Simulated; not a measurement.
# Electron bands of PbS

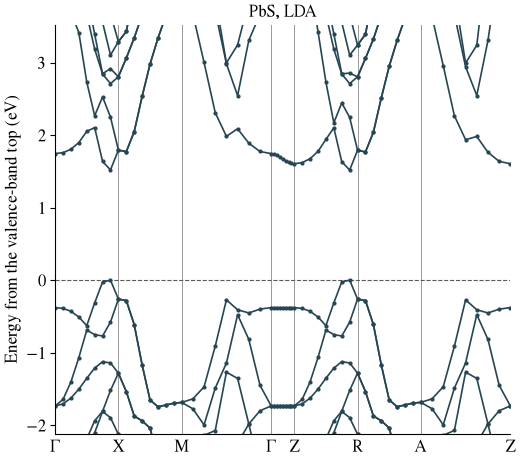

PbS, tetragonal, space group P4/nmm (No. 129), a = 4.121 Å and c = 11.286 Å. These bands were calculated with the LDA functional (a plane-wave cutoff of 420 eV and 4 × 6 × 6 k-points). Dots are the computed points. Zero is the top of the valence band.

Both band edges lie between R and Z (about 13 % of the way from R) on this path. The gap is 1.52 eV and direct on this path, to within 0.01 eV. Another maximum, between X and Γ (about 13 % of the way from X), lies only 1 meV lower. Another minimum, between X and Γ (about 13 % of the way from X), lies only 2 meV higher. LDA as a rule gives too small a gap, so the measured one is probably larger. Spin–orbit coupling is left out; with Pb in the crystal it would split and shift some of these bands, gaps included. PbS normally takes another structure (Fm3̄m).

What the underlying runs cost (LDA, PbS, 4 atoms, k-mesh 4×6×6, cutoff 420 eV), all on 2 threads of Intel Xeon Platinum 8488C (Sapphire Rapids), shared host:

| run | dense mesh | wall time |
| --- | --- | --- |
| cell relaxation | – | 29 s |
| SCF, dense-mesh levels and bands, from a saved state | 6×14×14 | 45 s |
